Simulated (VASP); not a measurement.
# Band structure of CdS, by element

CdS in the cubic space group Fm3̄m, a = 5.506 Å. Calculated in VASP with the PBE functional (a plane-wave cutoff of 350 eV and 6 × 6 × 6 k-points). The size of the dots shows how much of each state lies on each element, as shares of the weight projected on atoms.

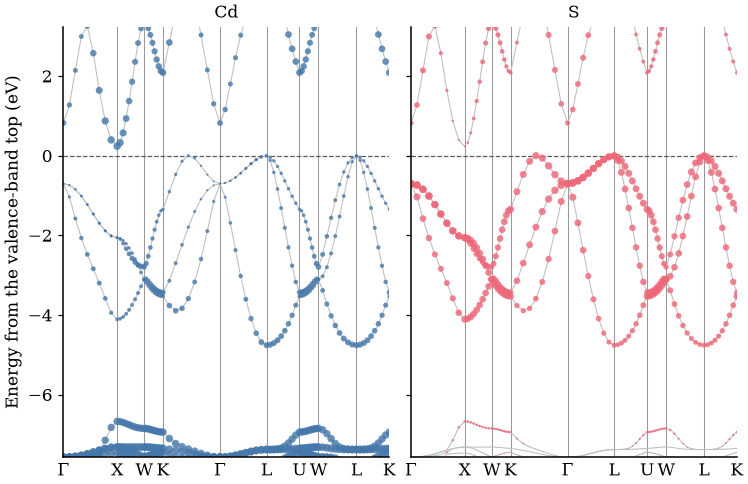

At the valence-band top, between K and Γ (about 44 % of the way from K), 85 % of the weight lies on S and 15 % on Cd. At the conduction-band bottom, at X, 93 % of the weight lies on Cd and 7 % on S. On the lines shown, the highest filled state is between K and Γ (about 44 % of the way from K), the lowest empty one at X. The gap between them is 0.24 eV and indirect; the smallest vertical gap is 1.52 eV, at Γ. Another maximum, at L, lies only 6 meV lower. PBE as a rule gives too small a gap, so the measured one is probably larger. The run leaves out spin–orbit coupling, which splits some of these bands by up to a few tenths of an eV. CdS normally takes another structure (P6₃mc).

Run time: 5.4 s on 4 MPI ranks of Intel Xeon 6975P-C (Granite Rapids), shared host (VASP, SCF and bands, PBE, CdS, 2 atoms, k-mesh 6×6×6, cutoff 350 eV).
